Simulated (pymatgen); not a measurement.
# X-ray and neutron powder patterns of LiTiO₂

LiTiO₂ (space group R3m, No. 160); a = 2.917 Å and c = 15.678 Å (computed by DFT). Both patterns were computed from this one structure by kinematic theory, for X-rays of 0.4959 Å and neutrons of 2.41 Å (nuclear scattering alone). The axis d doesn’t depend on the wavelength, so lines of the same planes stand at the same place.

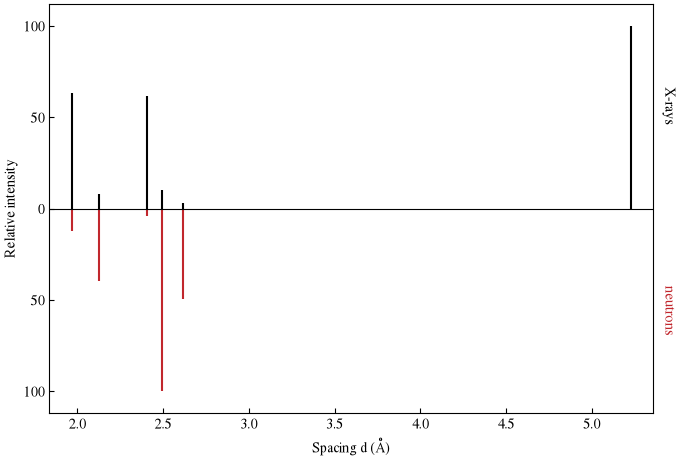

In the range that both cover, (003) (d = 5.226 Å) is the strongest line with X-rays and (101) (d = 2.494 Å) with neutrons. (101) goes from 10 % with X-rays to 100 % with neutrons. (012) goes from 62 % with X-rays to 4 % with neutrons. X-rays scatter from electrons, so Ti with 22 of them outweighs Li with 3, and the atoms' scattering falls off towards small d. Neutrons scatter from nuclei, without such a fall-off, and with scattering lengths that have nothing to do with the number of electrons: −3.4 fm for Ti, 5.8 fm for O and −1.9 fm for Li. The negative sign of Ti and Li means a phase opposite to that of the other nuclei. The X-ray pattern was computed with B factors of 0.5 to 0.8 Å², the neutron pattern with B factors of 1.6 to 2.2 Å². Both patterns are scaled to their strongest line in the range shown; lines under about 1 % are missing. The run says nothing on whether this crystal structure is the stable one.

Wall times of the underlying runs (pymatgen, LiTiO2), all on 1 thread of Arm Neoverse V1, shared host:

| run | wall time |
| --- | --- |
| X-ray powder pattern | 1.4 s |
| neutron powder pattern | 1.5 s |
